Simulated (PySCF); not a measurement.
# Single-point calculation, with input and output: CH₄N (charge +1)

System: CH₄N, charge +1.
Method: BHLYP/def2-TZVP, RKS (PySCF 2.14.0).

The geometry is that of the parent species in another charge or spin state. The geometry comes from this level: PBE0-D4/def2-TZVP.

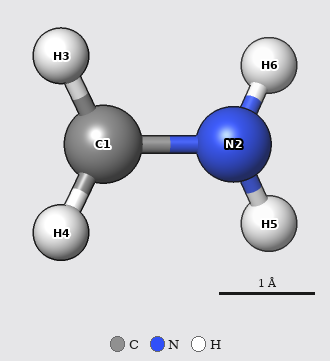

The input geometry (ball-and-stick view, seen at a tilt; atoms are numbered from 1 in the order of the input).

Input (job.py):
```python
from pyscf import gto, dft

mol = gto.Mole()
mol.atom = '''
C   -0.319900  -0.571400  -0.195400
N    0.368400   0.544400   0.254100
H   -1.285500  -0.763000   0.252600
H    0.275200  -1.412900  -0.523600
H    1.200400   0.778600  -0.264400
H   -0.196500   1.360300   0.430400
'''
mol.max_memory = 1860
mol.spin = 0
mol.verbose = 4
mol.basis = 'def2-tzvp'
mol.charge = 1
mol.build()

calc0 = dft.RKS(mol, xc='bhandhlyp')
calc0.grids.level = 5
calc0.conv_tol = 1e-10
calc0.kernel()
if not calc0.converged:
    calc0 = calc0.newton().run(calc0.mo_coeff, calc0.mo_occ)

e_tot = calc0.e_tot
print(f'total energy: {e_tot:.8f} hartree')
```

Run on 1 thread of Arm Neoverse V1, 24 GiB of memory available, shared host.

Launched with:
```bash
OMP_NUM_THREADS=1 python job.py
```

What the program printed:
```
PySCF version 2.14.0

[INPUT] num. atoms = 6
[INPUT] num. electrons = 16
[INPUT] charge = 1
[INPUT] spin (= nelec alpha-beta = 2S) = 0
[INPUT] symmetry False subgroup None
[INPUT] Mole.unit = angstrom
[INPUT] Symbol           X                Y                Z      unit          X                Y                Z       unit  Magmom
[INPUT]  1 C     -0.319900000000  -0.571400000000  -0.195400000000 AA   -0.604523387248  -1.079789507576  -0.369252484740 Bohr   0.0
[INPUT]  2 N      0.368400000000   0.544400000000   0.254100000000 AA    0.696175104290   1.028766902213   0.480179408252 Bohr   0.0
[INPUT]  3 H     -1.285500000000  -0.763000000000   0.252600000000 AA   -2.429242933128  -1.441861033043   0.477344819065 Bohr   0.0
[INPUT]  4 H      0.275200000000  -1.412900000000  -0.523600000000 AA    0.520052629480  -2.669994041398  -0.989460598822 Bohr   0.0
[INPUT]  5 H      1.200400000000   0.778600000000  -0.264400000000 AA    2.268427239928   1.471340760586  -0.499643587335 Bohr   0.0
[INPUT]  6 H     -0.196500000000   1.360300000000   0.430400000000 AA   -0.371331183477   2.570594447246   0.813338124013 Bohr   0.0

nuclear repulsion = 37.2941177687737
number of shells = 38
number of NR pGTOs = 124
number of NR cGTOs = 86
basis = def2-tzvp
ecp = {}

******** <class 'pyscf.dft.rks.RKS'> ********
method = RKS
initial guess = minao
damping factor = 0
level_shift factor = 0
DIIS = <class 'pyscf.scf.diis.CDIIS'>
diis_start_cycle = 1
diis_space = 8
diis_damp = 0
SCF conv_tol = 1e-10
SCF conv_tol_grad = None
SCF max_cycles = 50
direct_scf = True
direct_scf_tol = 1e-13
XC library pyscf.dft.libxc version 7.0.0
    S. Lehtola, C. Steigemann, M. J.T. Oliveira, and M. A.L. Marques.,  SoftwareX 7, 1–5 (2018)
XC functionals = bhandhlyp
    Defined through Gaussian implementation.
radial grids:
    Treutler-Ahlrichs [JCP 102, 346 (1995); DOI:10.1063/1.469408] (M4) radial grids

becke partition: Becke, JCP 88, 2547 (1988); DOI:10.1063/1.454033
pruning grids: <function nwchem_prune>
grids dens level: 5
symmetrized grids: False
atomic radii adjust function: <function treutler_atomic_radii_adjust>
small_rho_cutoff = 0
Set gradient conv threshold to 1e-05
Initial guess from minao.
tot grids = 179256
init E= -95.2318503353218
  HOMO = -0.38231500162977  LUMO = -0.113928419633126  gap/eV = 7.30317
cycle= 1 E= -94.8915930485385  delta_E= 0.34  |g|= 0.291  |ddm|= 1.47
  HOMO = -0.740213463472433  LUMO = -0.371299971320621  gap/eV = 10.03865
cycle= 2 E= -94.9097239491058  delta_E= -0.0181  |g|= 0.207  |ddm|= 0.326
  HOMO = -0.703816272998598  LUMO = -0.316266995538353  gap/eV = 10.54575
cycle= 3 E= -94.9191016355652  delta_E= -0.00938  |g|= 0.0604  |ddm|= 0.13
  HOMO = -0.690171063826426  LUMO = -0.311458809708412  gap/eV = 10.30529
cycle= 4 E= -94.9196946404358  delta_E= -0.000593  |g|= 0.0311  |ddm|= 0.0401
  HOMO = -0.694051436590048  LUMO = -0.31212848891759  gap/eV = 10.39265
cycle= 5 E= -94.9198947243476  delta_E= -0.0002  |g|= 0.00179  |ddm|= 0.0144
  HOMO = -0.693971715996707  LUMO = -0.312055745642102  gap/eV = 10.39246
cycle= 6 E= -94.9198958115888  delta_E= -1.09e-06  |g|= 0.000526  |ddm|= 0.00155
  HOMO = -0.694040565762986  LUMO = -0.312115966267786  gap/eV = 10.39270
cycle= 7 E= -94.919895935722  delta_E= -1.24e-07  |g|= 0.000179  |ddm|= 0.000532
  HOMO = -0.694025466212583  LUMO = -0.312113559126654  gap/eV = 10.39235
cycle= 8 E= -94.9198959496409  delta_E= -1.39e-08  |g|= 2.88e-05  |ddm|= 0.00019
  HOMO = -0.694024068111229  LUMO = -0.31211348160976  gap/eV = 10.39232
cycle= 9 E= -94.9198959500899  delta_E= -4.49e-10  |g|= 3.33e-06  |ddm|= 3.77e-05
  HOMO = -0.694024209423798  LUMO = -0.31211337884908  gap/eV = 10.39232
cycle= 10 E= -94.9198959500952  delta_E= -5.29e-12  |g|= 5.68e-07  |ddm|= 4.91e-06
  HOMO = -0.694024124419844  LUMO = -0.312113351160267  gap/eV = 10.39232
```

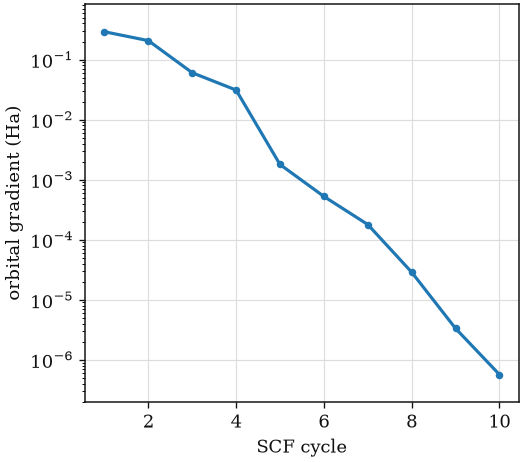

Convergence of the self-consistent field: orbital gradient against the SCF cycle. The residual falls at every step.

```
Extra cycle  E= -94.9198959500963  delta_E= -1.14e-12  |g|= 2.51e-07  |ddm|= 6.91e-07
converged SCF energy = -94.9198959500963
total energy: -94.91989595 hartree
```

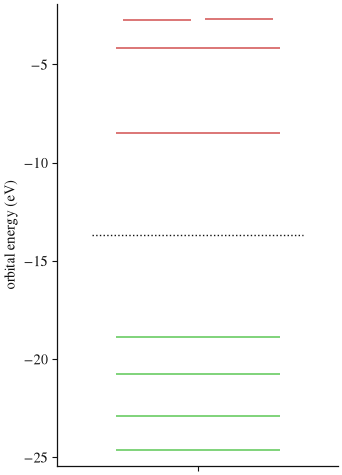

Orbital energies near the frontier; the dotted line parts filled from empty levels, and levels within 0.02 eV of each other stand side by side. Highest filled −18.89 eV, lowest empty −8.49 eV, 10.40 eV apart.

Key numbers:

| quantity | value |
| --- | --- |
| outcome | converged |
| total energy | −94.919896 hartree |
| basis functions | 86 |
| HOMO | −18.89 eV |
| LUMO | −8.49 eV |
| wall time | 9.6 s |
| peak memory | 0.41 GiB |

Remarks:

Further notes kept with the run: dipole of an ion depends on the origin.
